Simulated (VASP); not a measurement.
# Lattice vibrations of K2CdSe2O6, part 2 of 4

Wanted: whether K2CdSe2O6 is dynamically stable, and its vibrational spectrum. The start is a cell from a database of measured crystal structures.

VASP 6.6.1; PBEsol; plane waves and PAW (Cd, Se, K_pv, O).

So far. Step 2 (Relax the host): The run ended after 6 ionic steps, 0.092 eV below its first step, once forces and stress met EDIFFG = -0.03. The relaxed cell has a = 5.718, c = 18.990 Å (conventional setting).

**3. Tight relaxation**

Force constants are second derivatives, so residual forces and stress must first be far smaller than in an ordinary relaxation. Mesh or cutoff differ from the step before, as the input shows, which can move the cell too.

File INCAR:

```
SYSTEM = K2CdSe2O6
PREC = Accurate
ENCUT = 480
EDIFF = 1E-08
NELM = 120
ISMEAR = 0
SIGMA = 0.05
LREAL = .FALSE.
ALGO = Fast
GGA = PS
NBANDS = 48
LORBIT = 11
LWAVE = .FALSE.
LCHARG = .FALSE.
KPAR = 4
LASPH = .TRUE.
IBRION = 1
NSW = 30
ISIF = 3
EDIFFG = -0.002
POTIM = 0.4
```

File POSCAR:

```
K2CdSe2O6
1.0
    2.8590326979      1.6506632978      6.3300281272
   -2.8590326979      1.6506632978      6.3300281272
    0.0000000000     -3.3013265955      6.3300281272
Cd Se K O
1 2 2 6
Direct
    0.0000000000      0.0000000000      0.0000000000
    0.3751524470      0.3751524470      0.3751524470
    0.6248475530      0.6248475530      0.6248475530
    0.1961802725      0.1961802725      0.1961802725
    0.8038197275      0.8038197275      0.8038197275
    0.2566239736      0.2566239736      0.7273155794
    0.7273155794      0.2566239736      0.2566239736
    0.2566239736      0.7273155794      0.2566239736
    0.2726844206      0.7433760264      0.7433760264
    0.7433760264      0.7433760264      0.2726844206
    0.7433760264      0.2726844206      0.7433760264
```

File KPOINTS:

```
Automatic mesh
0
Gamma
6 6 6
0 0 0
```

The projector-augmented-wave data sets are Cd, Se, K_pv and O (PBE family, release 64).

Run with:

```console
mpirun -np 4 vasp_std
```

The program printed:

```text
[banner, memory and clock lines left out]
running    4 mpi-ranks, on    1 nodes
 distrk:  each k-point on    1 cores,    4 groups
 distr:  one band on    1 cores,    1 groups

 POSCAR found type information on POSCAR CdSeK O
 POSCAR found :  4 types and      11 ions
 [... a notice as in an earlier step ...]

 LDA part: xc-table for (Slater+PW92), standard interpolation
 POSCAR, INCAR and KPOINTS ok, starting setup
 FFT: planning ... GRIDC
 FFT: planning ... GRID_SOFT
 FFT: planning ... GRID
 WAVECAR not read
 entering main loop
       N       E                     dE             d eps       ncg     rms          rms(c)
DAV:   1     0.608401758641E+03    0.60840E+03   -0.34146E+04  3072   0.137E+03
DAV:   2    -0.925831434251E+01   -0.61766E+03   -0.59418E+03  3856   0.360E+02
DAV:   3    -0.661231480753E+02   -0.56865E+02   -0.56508E+02  3768   0.114E+02
DAV:   4    -0.669944627899E+02   -0.87131E+00   -0.86848E+00  3752   0.147E+01
DAV:   5    -0.670038318518E+02   -0.93691E-02   -0.93677E-02  3608   0.150E+00    0.258E+01
RMM:   6    -0.569136999281E+02    0.10090E+02   -0.40512E+01  3072   0.217E+01    0.143E+01
RMM:   7    -0.567972473549E+02    0.11645E+00   -0.29193E+00  3072   0.652E+00    0.678E+00
RMM:   8    -0.566881091765E+02    0.10914E+00   -0.63026E-01  3072   0.364E+00    0.282E+00
RMM:   9    -0.566870006398E+02    0.11085E-02   -0.98331E-02  3080   0.153E+00    0.504E-01
RMM:  10    -0.566872187049E+02   -0.21807E-03   -0.70964E-02  3078   0.880E-01    0.463E-01
RMM:  11    -0.566862014026E+02    0.10173E-02   -0.78356E-03  3074   0.361E-01    0.107E-01
RMM:  12    -0.566863817409E+02   -0.18034E-03   -0.30510E-03  3072   0.206E-01    0.535E-02
RMM:  13    -0.566863502100E+02    0.31531E-04   -0.65321E-04  3188   0.781E-02    0.187E-02
RMM:  14    -0.566863590905E+02   -0.88806E-05   -0.11126E-04  3235   0.340E-02    0.118E-02
RMM:  15    -0.566863608736E+02   -0.17831E-05   -0.13340E-05  3289   0.117E-02    0.551E-03
RMM:  16    -0.566863610597E+02   -0.18602E-06   -0.21687E-06  3250   0.476E-03    0.204E-03
RMM:  17    -0.566863610543E+02    0.53878E-08   -0.37488E-07  3037   0.248E-03    0.158E-03
RMM:  18    -0.566863610612E+02   -0.69531E-08   -0.10373E-07  2553   0.114E-03    0.450E-04
RMM:  19    -0.566863610677E+02   -0.64756E-08   -0.18647E-08  2040   0.440E-04
   1 F= -.56686361E+02 E0= -.56686361E+02  d E =-.566864E+02
 BRION: g(F)=  0.145E-03 g(S)=  0.579E-03
 bond charge predicted
       N       E                     dE             d eps       ncg     rms          rms(c)
DAV:   1    -0.566893992602E+02   -0.30382E-02   -0.79204E-02  3416   0.170E+00    0.357E-01
RMM:   2    -0.566871148787E+02    0.22844E-02   -0.70090E-03  3072   0.431E-01    0.131E-01
RMM:   3    -0.566869205373E+02    0.19434E-03   -0.10488E-03  3072   0.147E-01    0.576E-02
RMM:   4    -0.566868737071E+02    0.46830E-04   -0.16732E-04  3073   0.583E-02    0.373E-02
RMM:   5    -0.566868744212E+02   -0.71407E-06   -0.27703E-05  3127   0.227E-02    0.220E-02
RMM:   6    -0.566868748610E+02   -0.43980E-06   -0.13315E-05  3072   0.146E-02    0.107E-02
RMM:   7    -0.566868747291E+02    0.13186E-06   -0.20529E-06  3072   0.782E-03    0.301E-03
RMM:   8    -0.566868747685E+02   -0.39379E-07   -0.59125E-07  3072   0.312E-03    0.177E-03
RMM:   9    -0.566868748104E+02   -0.41941E-07   -0.10851E-07  2637   0.127E-03    0.440E-04
RMM:  10    -0.566868748167E+02   -0.63019E-08   -0.20982E-08  2088   0.551E-04
   2 F= -.56686875E+02 E0= -.56686875E+02  d E =-.513749E-03
[... from here on, the cycles between the ionic steps are left out ...]
   3 F= -.56687019E+02 E0= -.56687019E+02  d E =-.143935E-03
   4 F= -.56687088E+02 E0= -.56687088E+02  d E =-.692505E-04
   5 F= -.56687170E+02 E0= -.56687170E+02  d E =-.817083E-04
   6 F= -.56687351E+02 E0= -.56687351E+02  d E =-.181725E-03
   7 F= -.56687343E+02 E0= -.56687343E+02  d E =0.817237E-05
   8 F= -.56687538E+02 E0= -.56687538E+02  d E =-.194712E-03
   9 F= -.56687575E+02 E0= -.56687575E+02  d E =-.373534E-04
  10 F= -.56687586E+02 E0= -.56687586E+02  d E =-.109394E-04
  11 F= -.56687591E+02 E0= -.56687591E+02  d E =-.507942E-05
  12 F= -.56687624E+02 E0= -.56687624E+02  d E =-.330667E-04
  13 F= -.56687614E+02 E0= -.56687614E+02  d E =0.104385E-04
  14 F= -.56687615E+02 E0= -.56687615E+02  d E =-.901794E-06
  15 F= -.56687620E+02 E0= -.56687620E+02  d E =-.544055E-05
  16 F= -.56687622E+02 E0= -.56687622E+02  d E =-.215492E-05
  17 F= -.56687623E+02 E0= -.56687623E+02  d E =-.291157E-06
  18 F= -.56687624E+02 E0= -.56687624E+02  d E =-.147995E-05
 BRION: g(F)=  0.834E-06 g(S)=  0.380E-08 retain N=  1 mean eig= 7.28
 eig:   7.285
 bond charge predicted
       N       E                     dE             d eps       ncg     rms          rms(c)
DAV:   1    -0.566876256131E+02   -0.13691E-05   -0.21027E-03  3072   0.222E-01    0.128E-02
RMM:   2    -0.566876274675E+02   -0.18544E-05   -0.43256E-05  3072   0.310E-02    0.577E-03
RMM:   3    -0.566876274585E+02    0.90386E-08   -0.35993E-06  3072   0.947E-03    0.340E-03
RMM:   4    -0.566876273796E+02    0.78895E-07   -0.62204E-07  3072   0.393E-03    0.112E-03
RMM:   5    -0.566876274326E+02   -0.53008E-07   -0.15047E-07  3003   0.175E-03    0.502E-04
RMM:   6    -0.566876274544E+02   -0.21832E-07   -0.19804E-08  2058   0.661E-04    0.270E-04
RMM:   7    -0.566876274713E+02   -0.16921E-07   -0.61132E-09  1887   0.361E-04    0.764E-05
RMM:   8    -0.566876274721E+02   -0.80126E-09   -0.10348E-09  1302   0.150E-04
  19 F= -.56687627E+02 E0= -.56687627E+02  d E =-.322817E-05
 BRION: g(F)=  0.395E-06 g(S)=  0.799E-07 retain N=  1 mean eig= 2.99
 eig:   2.991
 reached required accuracy - stopping structural energy minimisation
```

The job ended after 12 min (4 MPI ranks of Intel Xeon 6975P-C (Granite Rapids), shared host; peak memory 2.3 GiB; 45 min of CPU time).

From OUTCAR (step 3):

```text
  LATTYP: Found a trigonal (rhomboedric) cell.
 ALAT       =     7.1391885660
 COS(alpha) =     0.6792471425

The static configuration has the point symmetry D_3d.

 Found     32 irreducible k-points:

   k-points           NKPTS =     32   k-points in BZ     NKDIM =     32   number of bands    NBANDS=     48

   dimension x,y,z NGX =    54 NGY =   54 NGZ =   54
   dimension x,y,z NGXF=   108 NGYF=  108 NGZF=  108

   ENCUT  =  480.0 eV  35.28 Ry    5.94 a.u.  12.75 12.75 12.75*2*pi/ulx,y,z

   NELECT =      74.0000    total number of electrons

 E-fermi :  -0.1935

 k-point     1 :       0.0000    0.0000    0.0000
  band No.  band energies     occupation
    ...
     33      -0.8116      2.00000
     34      -0.7953      2.00000
     35      -0.6321      2.00000
     36      -0.6321      2.00000
     37      -0.6243      2.00000
     38       3.3897      0.00000
     39       4.0561      0.00000
     40       4.0561      0.00000
     41       4.6557      0.00000
     42       5.3531      0.00000
    ...

 k-point     2 :       0.1667   -0.0000   -0.0000
  band No.  band energies     occupation
    ...
     33      -1.0104      2.00000
     34      -0.8729      2.00000
     35      -0.7554      2.00000
     36      -0.6280      2.00000
     37      -0.6087      2.00000
     38       3.6652      0.00000
     39       4.0629      0.00000
     40       4.0984      0.00000
     41       4.9767      0.00000
     42       5.4599      0.00000
    ...

  Total       -0.0001351     -0.0001351     -0.0047688      0.0000000     -0.0000000      0.0000000
  in kB       -0.0012127     -0.0012127     -0.0428116      0.0000000     -0.0000000      0.0000000
  external PRESSURE =      -0.0150790 kB  Pullay stress =       0.0000000 kB

  energy-cutoff  :      480.00
  volume of cell :      178.47
      direct lattice vectors                 reciprocal lattice vectors
     2.852427863  1.646849994  6.331903625     0.175289271  0.101203308  0.052643463
    -2.852427863  1.646849994  6.331903625    -0.175289271  0.101203308  0.052643463
    -0.000000000 -3.293699989  6.331903625     0.000000000 -0.202406615  0.052643463

 POSITION                                       TOTAL-FORCE (eV/Angst)
 -----------------------------------------------------------------------------------
      0.00000     -0.00000     -0.00000         0.000000     -0.000000     -0.000000
     -0.00000      0.00000      7.13174        -0.000000      0.000000      0.001238
     -0.00000      0.00000     11.86397         0.000000     -0.000000     -0.001238
     -0.00000      0.00000      3.73998        -0.000000      0.000000      0.001614
     -0.00000      0.00000     15.25573         0.000000     -0.000000     -0.001614
     -0.00000     -1.55366      7.86055         0.000000      0.000232      0.000523
      1.34551      0.77683      7.86055        -0.000201     -0.000116      0.000523
     -1.34551      0.77683      7.86055         0.000201     -0.000116      0.000523
     -1.34551     -0.77683     11.13516         0.000201      0.000116     -0.000523
     -0.00000      1.55366     11.13516        -0.000000     -0.000232     -0.000523
      1.34551     -0.77683     11.13516        -0.000201      0.000116     -0.000523
 -----------------------------------------------------------------------------------
    total drift:                               -0.000000     -0.000000      0.000000

  FREE ENERGIE OF THE ION-ELECTRON SYSTEM (eV)
  ---------------------------------------------------
  free  energy   TOTEN  =       -56.6876274721 eV

  energy  without entropy=      -56.6876274721  energy(sigma->0) =      -56.68762747

 total charge
# of ion       s       p       d       tot
------------------------------------------
    1        0.308   0.254   9.658  10.220
    2        1.467   2.075   0.397   3.940
    3        1.467   2.075   0.397   3.940
    4        0.061   6.081   0.070   6.212
    5        0.061   6.081   0.070   6.212
    6        1.583   3.412   0.000   4.995
    7        1.583   3.412   0.000   4.995
    8        1.583   3.412   0.000   4.995
    9        1.583   3.412   0.000   4.995
   10        1.583   3.412   0.000   4.995
   11        1.583   3.412   0.000   4.995
--------------------------------------------------
tot         12.864  37.040  10.592  60.495

[... 2 parts as in an earlier step ...]

[... 7 further parts left out ...]
```

Step by step:

```
step  energy less that of the first step (eV)  largest force (eV/Å)  pressure (GPa)  volume (Å³)
   1                                   0.0000                0.0250           -0.19       179.24
   2                                  -0.0005                0.0255           -0.04       178.84
   3                                  -0.0007                0.0398           -0.09       178.75
   4                                  -0.0007                0.0219           -0.01       178.68
   5                                  -0.0008                0.0207           -0.01       178.64
   6                                  -0.0010                0.0169            0.02       178.56
   7                                  -0.0010                0.0216           -0.03       178.61
   8                                  -0.0012                0.0103            0.01       178.52
   9                                  -0.0012                0.0080            0.00       178.52
  10                                  -0.0012                0.0071           -0.01       178.52
  11                                  -0.0012                0.0067            0.01       178.51
  12                                  -0.0013                0.0049           -0.01       178.49
  13                                  -0.0013                0.0042            0.00       178.49
  14                                  -0.0013                0.0041            0.00       178.49
  15                                  -0.0013                0.0031            0.00       178.47
  16                                  -0.0013                0.0027            0.00       178.47
  17                                  -0.0013                0.0027            0.00       178.47
  18                                  -0.0013                0.0024            0.00       178.47
  19                                  -0.0013                0.0016            0.00       178.47
```

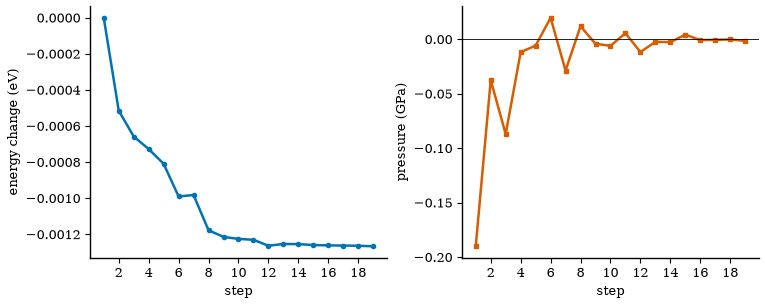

Energy and pressure along the relaxation.

```csv
"conventional cell, symmetrised",before,after,change
a (Å),5.718,5.705,-0.2 %
b (Å),5.718,5.705,-0.2 %
c (Å),18.990,18.996,+0.0 %
volume (Å³/atom),16.29,16.22,-0.4 %
```

The atoms that moved most (Å, as changes of fractional coordinates times the final cell):

| atom | dx | dy | dz | length |
| --- | --- | --- | --- | --- |
| K4 | 0.000 | 0.000 | 0.013 | 0.013 |
| K5 | 0.000 | 0.000 | -0.013 | 0.013 |
| O6 | 0.000 | -0.003 | 0.005 | 0.006 |
| O10 | 0.000 | 0.003 | -0.005 | 0.006 |
| O8 | -0.003 | 0.002 | 0.005 | 0.006 |
| O7 | 0.003 | 0.002 | 0.005 | 0.006 |
| O9 | -0.003 | -0.002 | -0.005 | 0.006 |
| O11 | 0.003 | -0.002 | -0.005 | 0.006 |

Final coordinates:

```xyz
11
Lattice="2.8524 1.6468 6.3319 -2.8524 1.6468 6.3319 0.0000 -3.2937 6.3319" Properties=species:S:1:pos:R:3 pbc="T T T"
Cd    0.0000    0.0000    0.0000
Se    0.0000    0.0000    7.1317
Se    0.0000    0.0000   11.8640
K     0.0000    0.0000    3.7400
K     0.0000    0.0000   15.2557
O     0.0000   -1.5537    7.8606
O     1.3455    0.7768    7.8606
O    -1.3455    0.7768    7.8606
O    -1.3455   -0.7768   11.1352
O     0.0000    1.5537   11.1352
O     1.3455   -0.7768   11.1352
```

Numbers from this step:

| Property | Result |
| --- | --- |
| electronic steps | 157 |
| free energy (TOTEN) | -56.6876 eV |
| Fermi energy | -0.1935 eV |
| pressure | -0.001508 GPa |
| gap on the k-mesh | 3.797 eV |
| least direct gap on the k-mesh | 4.014 eV |

The run ended after 19 ionic steps, 0.001 eV below its first step, once forces and stress met EDIFFG = -0.002.

[end of part 2 of 4]

[Lines on the potential files, build, host, timing and source positions are cut from VASP's logs without a mark.]

[Logs are printed without paths, hosts, clocks, repeated set-up lines and the standing remarks that a program may print on its own settings, such as how far it seeks lower states.]

[Hosts, paths, dates, database ids (printed as entryN), source tags and the programs' standing remarks are cut or masked in the printed files.]

[Runs that stopped without an error message from VASP are left out.]
